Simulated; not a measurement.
**C2H4BFO: a few dozen steps of dynamics**

Aim: follow C2H4BFO for 50 steps with a Nosé-Hoover thermostat (300 K) and see how far bonds stretch and how energy moves between motion and potential.

Method: PBE/6-31G* with D3(BJ) with three-body dispersion; program: unnamed code, Gaussian basis.

## 1. Structure used throughout

An earlier PBE0-D4 in a triple-zeta def2 set relaxation fixed the geometry.

SMILES `OC1CB1F`, 9 atoms, charge 0, spin multiplicity 1.

Atoms are counted from 1 here; the program's logs count them from 0.

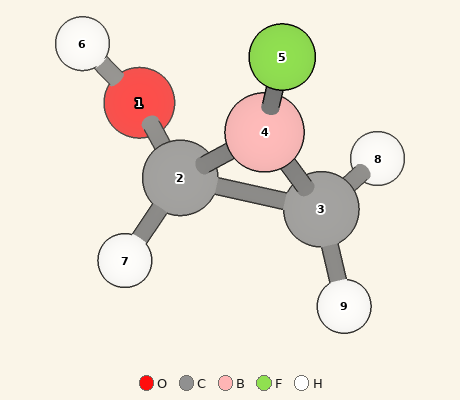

The structure; oxygen red, carbon grey, boron pink, fluorine green, hydrogen white; atoms are numbered from 1 in the order of the file.

As a file:

```mol
C2H4BFO
  3D, bonds by distance, orders not assigned

  9  9  0  0  0  0  0  0  0  0999 V2000
   -0.3785    1.5071    0.6337 O   0  0
    0.3141    0.5415   -0.1123 C   0  0
    0.3343   -0.9157    0.4755 C   0  0
   -0.3745   -0.6186   -0.8228 B   0  0
   -1.2302   -1.0210   -1.7292 F   0  0
   -0.8863    2.0518    0.0275 H   0  0
    1.3144    0.8517   -0.4213 H   0  0
   -0.3202   -1.0825    1.3318 H   0  0
    1.3154   -1.3604    0.6000 H   0  0
  1  2  8  0
  2  3  8  0
  3  4  8  0
  4  5  8  0
  1  6  8  0
  2  7  8  0
  3  8  8  0
  3  9  8  0
  2  4  8  0
M  END
```

## 2. The run

in.yaml

```yaml
crystal:
  periodic: [false, false, false]
  atoms:
    - {symbol: O, position_ang: [-0.378548, 1.507076, 0.633713]}
    - {symbol: C, position_ang: [0.314115, 0.541517, -0.112340]}
    - {symbol: C, position_ang: [0.334332, -0.915717, 0.475471]}
    - {symbol: B, position_ang: [-0.374503, -0.618589, -0.822790]}
    - {symbol: F, position_ang: [-1.230222, -1.021003, -1.729167]}
    - {symbol: H, position_ang: [-0.886289, 2.051800, 0.027454]}
    - {symbol: H, position_ang: [1.314362, 0.851687, -0.421346]}
    - {symbol: H, position_ang: [-0.320229, -1.082530, 1.331789]}
    - {symbol: H, position_ang: [1.315382, -1.360443, 0.600018]}
basis:
  gaussian: {orbitals: "6-31G*"}
hamiltonian: {xc: {name: PBE}, dispersion: d3bjatm}
md: {timestep: 0.5 fs, n_steps: 50, ensemble: nvt_nose_hoover, temperature: 300, initial_velocities: maxwell_boltzmann, seed: 906}
```

The run is started by

```sh
$ dft run in.yaml --threads 2 --pin off --events-out ev --progress --plain --max-ram 4352MiB
```

The log of the run:

```text
Functional definition: PBE
  name "PBE"
  cite "Perdew, Burke & Ernzerhof, Phys. Rev. Lett. 77, 3865 (1996) doi:10.1103/PhysRevLett.77.3865"
  parent pbe
  parameter kappa = 0.804
  parameter beta = 0.06672455060314922
  exchange = pbe_x(kappa = kappa, mu = beta*pi^2/3)
  correlation = pbe_c(beta = beta)
910 factors; their error is unknown
mean field evaluation 1: about -7561.6870 eV, gradient 6.2e1 eV
mean field evaluation 2: about -7544.8176 eV, gradient 1.1e2 eV
mean field evaluation 4: about -7569.8777 eV, gradient 5.9e0 eV
mean field evaluation 8: about -7569.9367 eV, gradient 2.8e-1 eV
mean field evaluation 16: about -7569.8646 eV, gradient 3.3e-4 eV
mean field -7569.86463421 eV, -278.1873942687 hartree, gradient 3.6e-5 eV, S^2 0.000000; 0 other end points of the search recorded, 0 dependent functions left out
the calculation of the forces begins
reference -7569.86465483 eV, -278.1873950265 hartree; 19, 19 occupied and 64, 64 virtual orbitals, 910 factors
md step     0: t =     0.00 fs  T =   300.0 K  F+E_penalty+E_count = -7570.00480097 eV  E_kin = 0.271446 eV  conserved = -7569.73335497 eV  (28 SCF iters)
these checks for a lower state are left out or cut short: starts, cluster_reference, orbital_swaps, neighbouring_geometries, increment
910 factors; their error is unknown
mean field -7569.86834915 eV, -278.1875307902 hartree, gradient 9.1e-6 eV, S^2 0.000000; 0 other end points of the search recorded, 0 dependent functions left out
the calculation of the forces begins
reference -7569.86836981 eV, -278.1875315495 hartree; 19, 19 occupied and 64, 64 virtual orbitals, 910 factors
md step     1: t =     0.50 fs  T =   304.0 K  F+E_penalty+E_count = -7570.00838378 eV  E_kin = 0.275085 eV  conserved = -7569.73329845 eV  (32 SCF iters)
these checks for a lower state are left out or cut short: starts, cluster_reference, orbital_swaps, neighbouring_geometries, increment
910 factors; their error is unknown
mean field evaluation 32: about -7569.8676 eV, gradient 9.0e-6 eV
mean field -7569.86758043 eV, -278.1875025404 hartree, gradient 9.1e-6 eV, S^2 0.000000; 0 other end points of the search recorded, 0 dependent functions left out
the calculation of the forces begins
reference -7569.86760112 eV, -278.1875033007 hartree; 19, 19 occupied and 64, 64 virtual orbitals, 910 factors
md step     2: t =     1.00 fs  T =   303.1 K  F+E_penalty+E_count = -7570.00746111 eV  E_kin = 0.274228 eV  conserved = -7569.73323318 eV  (33 SCF iters)
[... from here on, the SCF cycles and remarks between the steps are left out ...]
md step     3: t =     1.50 fs  T =   298.2 K  F+E_penalty+E_count = -7570.00297653 eV  E_kin = 0.269787 eV  conserved = -7569.73318873 eV  (32 SCF iters)
md step     4: t =     2.00 fs  T =   290.1 K  F+E_penalty+E_count = -7569.99561111 eV  E_kin = 0.262451 eV  conserved = -7569.73315972 eV  (31 SCF iters)
md step     5: t =     2.50 fs  T =   279.3 K  F+E_penalty+E_count = -7569.98584445 eV  E_kin = 0.252721 eV  conserved = -7569.73312278 eV  (31 SCF iters)
md step     6: t =     3.00 fs  T =   266.6 K  F+E_penalty+E_count = -7569.97428761 eV  E_kin = 0.241227 eV  conserved = -7569.73306148 eV  (30 SCF iters)
md step     7: t =     3.50 fs  T =   253.0 K  F+E_penalty+E_count = -7569.96192019 eV  E_kin = 0.228943 eV  conserved = -7569.73297972 eV  (31 SCF iters)
md step     8: t =     4.00 fs  T =   240.0 K  F+E_penalty+E_count = -7569.95002564 eV  E_kin = 0.217133 eV  conserved = -7569.73289976 eV  (30 SCF iters)
md step     9: t =     4.50 fs  T =   228.8 K  F+E_penalty+E_count = -7569.93984915 eV  E_kin = 0.207011 eV  conserved = -7569.73285090 eV  (31 SCF iters)
md step    10: t =     5.00 fs  T =   220.3 K  F+E_penalty+E_count = -7569.93214376 eV  E_kin = 0.199307 eV  conserved = -7569.73285728 eV  (30 SCF iters)
md step    11: t =     5.50 fs  T =   214.3 K  F+E_penalty+E_count = -7569.92680464 eV  E_kin = 0.193910 eV  conserved = -7569.73292583 eV  (31 SCF iters)
md step    12: t =     6.00 fs  T =   209.7 K  F+E_penalty+E_count = -7569.92277362 eV  E_kin = 0.189779 eV  conserved = -7569.73303934 eV  (31 SCF iters)
md step    13: t =     6.50 fs  T =   204.7 K  F+E_penalty+E_count = -7569.91832599 eV  E_kin = 0.185231 eV  conserved = -7569.73315501 eV  (31 SCF iters)
md step    14: t =     7.00 fs  T =   197.4 K  F+E_penalty+E_count = -7569.91174182 eV  E_kin = 0.178603 eV  conserved = -7569.73321619 eV  (31 SCF iters)
md step    15: t =     7.50 fs  T =   186.9 K  F+E_penalty+E_count = -7569.90217878 eV  E_kin = 0.169101 eV  conserved = -7569.73317515 eV  (31 SCF iters)
md step    16: t =     8.00 fs  T =   174.0 K  F+E_penalty+E_count = -7569.89037491 eV  E_kin = 0.157470 eV  conserved = -7569.73302473 eV  (31 SCF iters)
md step    17: t =     8.50 fs  T =   161.4 K  F+E_penalty+E_count = -7569.87871632 eV  E_kin = 0.146041 eV  conserved = -7569.73281801 eV  (31 SCF iters)
md step    18: t =     9.00 fs  T =   152.4 K  F+E_penalty+E_count = -7569.87039825 eV  E_kin = 0.137912 eV  conserved = -7569.73265442 eV  (48 SCF iters)
md step    19: t =     9.50 fs  T =   149.7 K  F+E_penalty+E_count = -7569.86791334 eV  E_kin = 0.135482 eV  conserved = -7569.73262781 eV  (31 SCF iters)
md step    20: t =    10.00 fs  T =   153.7 K  F+E_penalty+E_count = -7569.87164732 eV  E_kin = 0.139109 eV  conserved = -7569.73276588 eV  (31 SCF iters)
md step    21: t =    10.50 fs  T =   162.2 K  F+E_penalty+E_count = -7569.87946895 eV  E_kin = 0.146724 eV  conserved = -7569.73300824 eV  (31 SCF iters)
md step    22: t =    11.00 fs  T =   171.0 K  F+E_penalty+E_count = -7569.88763666 eV  E_kin = 0.154700 eV  conserved = -7569.73324226 eV  (33 SCF iters)
md step    23: t =    11.50 fs  T =   176.3 K  F+E_penalty+E_count = -7569.89249539 eV  E_kin = 0.159477 eV  conserved = -7569.73336985 eV  (32 SCF iters)
md step    24: t =    12.00 fs  T =   175.8 K  F+E_penalty+E_count = -7569.89198300 eV  E_kin = 0.159031 eV  conserved = -7569.73335485 eV  (31 SCF iters)
md step    25: t =    12.50 fs  T =   169.6 K  F+E_penalty+E_count = -7569.88622602 eV  E_kin = 0.153456 eV  conserved = -7569.73322560 eV  (31 SCF iters)
md step    26: t =    13.00 fs  T =   159.8 K  F+E_penalty+E_count = -7569.87715441 eV  E_kin = 0.144619 eV  conserved = -7569.73304426 eV  (32 SCF iters)
md step    27: t =    13.50 fs  T =   149.5 K  F+E_penalty+E_count = -7569.86756465 eV  E_kin = 0.135255 eV  conserved = -7569.73287298 eV  (33 SCF iters)
md step    28: t =    14.00 fs  T =   141.5 K  F+E_penalty+E_count = -7569.86014491 eV  E_kin = 0.128008 eV  conserved = -7569.73275436 eV  (33 SCF iters)
md step    29: t =    14.50 fs  T =   137.9 K  F+E_penalty+E_count = -7569.85677414 eV  E_kin = 0.124737 eV  conserved = -7569.73270969 eV  (33 SCF iters)
md step    30: t =    15.00 fs  T =   139.4 K  F+E_penalty+E_count = -7569.85815789 eV  E_kin = 0.126145 eV  conserved = -7569.73274315 eV  (32 SCF iters)
md step    31: t =    15.50 fs  T =   145.5 K  F+E_penalty+E_count = -7569.86374682 eV  E_kin = 0.131695 eV  conserved = -7569.73284593 eV  (32 SCF iters)
md step    32: t =    16.00 fs  T =   154.5 K  F+E_penalty+E_count = -7569.87188611 eV  E_kin = 0.139754 eV  conserved = -7569.73299599 eV  (32 SCF iters)
md step    33: t =    16.50 fs  T =   163.5 K  F+E_penalty+E_count = -7569.88019373 eV  E_kin = 0.147980 eV  conserved = -7569.73315557 eV  (31 SCF iters)
md step    34: t =    17.00 fs  T =   170.1 K  F+E_penalty+E_count = -7569.88617454 eV  E_kin = 0.153925 eV  conserved = -7569.73327703 eV  (31 SCF iters)
md step    35: t =    17.50 fs  T =   172.2 K  F+E_penalty+E_count = -7569.88798000 eV  E_kin = 0.155783 eV  conserved = -7569.73331574 eV  (31 SCF iters)
md step    36: t =    18.00 fs  T =   169.2 K  F+E_penalty+E_count = -7569.88509059 eV  E_kin = 0.153051 eV  conserved = -7569.73325172 eV  (30 SCF iters)
md step    37: t =    18.50 fs  T =   162.2 K  F+E_penalty+E_count = -7569.87859851 eV  E_kin = 0.146800 eV  conserved = -7569.73310525 eV  (31 SCF iters)
md step    38: t =    19.00 fs  T =   154.0 K  F+E_penalty+E_count = -7569.87086170 eV  E_kin = 0.139327 eV  conserved = -7569.73293511 eV  (31 SCF iters)
md step    39: t =    19.50 fs  T =   147.3 K  F+E_penalty+E_count = -7569.86458208 eV  E_kin = 0.133262 eV  conserved = -7569.73281341 eV  (31 SCF iters)
md step    40: t =    20.00 fs  T =   144.2 K  F+E_penalty+E_count = -7569.86169183 eV  E_kin = 0.130487 eV  conserved = -7569.73279152 eV  (31 SCF iters)
md step    41: t =    20.50 fs  T =   145.2 K  F+E_penalty+E_count = -7569.86256809 eV  E_kin = 0.131376 eV  conserved = -7569.73287449 eV  (31 SCF iters)
md step    42: t =    21.00 fs  T =   148.9 K  F+E_penalty+E_count = -7569.86595897 eV  E_kin = 0.134725 eV  conserved = -7569.73301812 eV  (30 SCF iters)
md step    43: t =    21.50 fs  T =   153.0 K  F+E_penalty+E_count = -7569.86965928 eV  E_kin = 0.138399 eV  conserved = -7569.73315150 eV  (31 SCF iters)
md step    44: t =    22.00 fs  T =   155.1 K  F+E_penalty+E_count = -7569.87158943 eV  E_kin = 0.140379 eV  conserved = -7569.73321454 eV  (31 SCF iters)
md step    45: t =    22.50 fs  T =   154.3 K  F+E_penalty+E_count = -7569.87071264 eV  E_kin = 0.139646 eV  conserved = -7569.73318790 eV  (32 SCF iters)
md step    46: t =    23.00 fs  T =   150.8 K  F+E_penalty+E_count = -7569.86734251 eV  E_kin = 0.136485 eV  conserved = -7569.73309745 eV  (32 SCF iters)
md step    47: t =    23.50 fs  T =   146.0 K  F+E_penalty+E_count = -7569.86277455 eV  E_kin = 0.132141 eV  conserved = -7569.73299276 eV  (32 SCF iters)
md step    48: t =    24.00 fs  T =   141.6 K  F+E_penalty+E_count = -7569.85854892 eV  E_kin = 0.128109 eV  conserved = -7569.73291792 eV  (33 SCF iters)
md step    49: t =    24.50 fs  T =   138.7 K  F+E_penalty+E_count = -7569.85577623 eV  E_kin = 0.125480 eV  conserved = -7569.73289330 eV  (50 SCF iters)
these checks for a lower state are left out or cut short: starts, cluster_reference, orbital_swaps, neighbouring_geometries, increment
910 factors; their error is unknown
mean field evaluation 416: about -7569.7162 eV, gradient 3.2e-1 eV
mean field -7569.71640187 eV, -278.1819468307 hartree, gradient 9.7e-6 eV, S^2 0.000000; 0 other end points of the search recorded, 0 dependent functions left out
the calculation of the forces begins
reference -7569.71642307 eV, -278.1819476096 hartree; 19, 19 occupied and 64, 64 virtual orbitals, 910 factors
910 factors; their error is unknown
mean field -7569.71640187 eV, -278.1819468307 hartree, gradient 9.7e-6 eV, S^2 0.000000; 1 other end points of the search recorded, 0 dependent functions left out
the calculation of the forces begins
reference -7569.71642307 eV, -278.1819476096 hartree; 19, 19 occupied and 64, 64 virtual orbitals, 910 factors
md step    50: t =    25.00 fs  T =   137.7 K  F+E_penalty+E_count = -7569.85482079 eV  E_kin = 0.124628 eV  conserved = -7569.73291134 eV  (50 SCF iters)
Total energy: -7569.85484199 eV, -278.1870344111 hartree
Atom 0 at    -0.428939     1.490067     0.618932 Å, force    -0.656404     0.665046     0.291508 eV/Å
Atom 1 at     0.380989     0.576524    -0.067061 Å, force     1.073877     0.160658    -1.153771 eV/Å
Atom 2 at     0.305123    -0.917115     0.426814 Å, force     0.296793    -0.252809     1.654650 eV/Å
Atom 3 at    -0.322730    -0.600142    -0.862498 Å, force    -0.639584     0.543110    -1.164565 eV/Å
Atom 4 at    -1.265955    -1.056451    -1.699881 Å, force     0.346484     0.433962     0.112603 eV/Å
Atom 5 at    -0.483708     2.313120     0.069081 Å, force    -0.006621    -0.580213     0.238267 eV/Å
Atom 6 at     1.431900     1.003150    -0.203957 Å, force    -0.833727    -0.856678    -0.098164 eV/Å
Atom 7 at    -0.332593    -1.123432     1.301289 Å, force     0.006080    -0.042951     0.041526 eV/Å
Atom 8 at     1.276877    -1.392549     0.520229 Å, force     0.413101    -0.070125     0.077948 eV/Å
Dipole moment:     0.233145     0.146901    -0.081272 e Å
```

Run time: 64 s. Hardware: 2 threads of Arm Neoverse V1, shared host.

## 3. The trajectory

Every 4 steps, with energies from the start:

```csv
time (fs),T (K),potential (meV),conserved (meV),C2–C3 (Å)
0.0,300,0.0,0.00,1.571
2.0,290,9.2,0.20,1.587
4.0,240,54.8,0.46,1.604
6.0,210,82.0,0.32,1.624
8.0,174,114.4,0.33,1.644
10.0,154,133.2,0.59,1.661
12.0,176,112.8,0.00,1.671
14.0,141,144.7,0.60,1.673
16.0,154,132.9,0.36,1.668
18.0,169,119.7,0.10,1.657
20.0,144,143.1,0.56,1.640
22.0,155,133.2,0.14,1.616
24.0,142,146.3,0.44,1.589
```

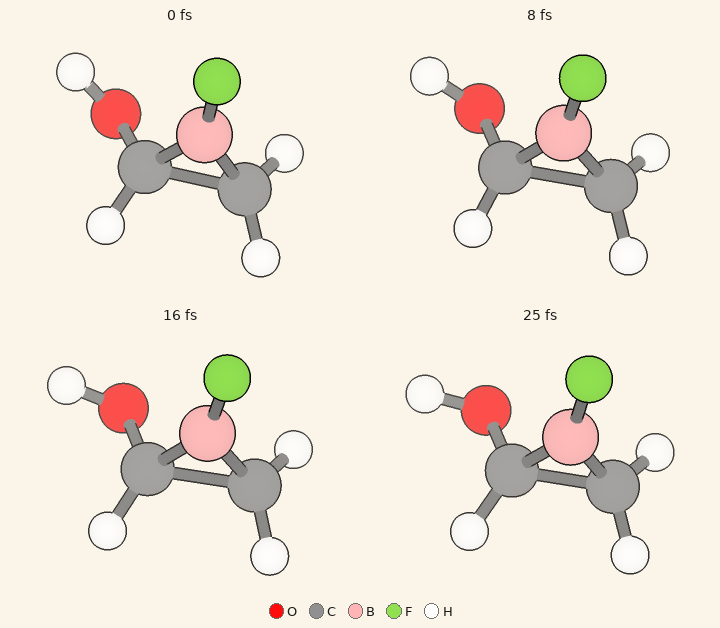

Four frames; sticks are those of the first frame.

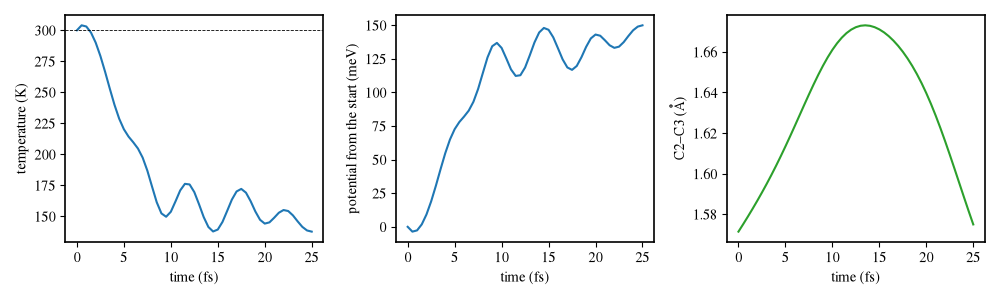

Temperature (the set value dashed), potential energy and the bond that swings most.

Positions (Å) and forces (eV/Å) at 25.0 fs:

```xyz
9

O    -0.429    1.490    0.619   -0.656    0.665    0.292
C     0.381    0.577   -0.067    1.074    0.161   -1.154
C     0.305   -0.917    0.427    0.297   -0.253    1.655
B    -0.323   -0.600   -0.862   -0.640    0.543   -1.165
F    -1.266   -1.056   -1.700    0.346    0.434    0.113
H    -0.484    2.313    0.069   -0.007   -0.580    0.238
H     1.432    1.003   -0.204   -0.834   -0.857   -0.098
H    -0.333   -1.123    1.301    0.006   -0.043    0.042
H     1.277   -1.393    0.520    0.413   -0.070    0.078
```

## 4. Results

| quantity | value |
| --- | --- |
| length | 50 steps of 0.5 fs |
| temperature, first and last frame | 300, 138 K |
| temperature, second half | mean 152 K, from 138 to 172 K |
| swing of the potential | 154 meV |
| largest change of the conserved energy | 0.73 meV |
| range of C2–C3 | 1.571 to 1.673 Å |

What this shows: From 300 K at the start the temperature swings between 138 and 304 K: with 9 atoms it has no steady value yet; starting near a minimum, about half of the kinetic energy flows into the potential. The conserved energy moves by 0.73 meV, 0.5 % of the potential's swing, so the step is short enough for this stretch. C2–C3 swings most, by 0.10 Å; no bond breaks. A run of 25 fs gives no averages.
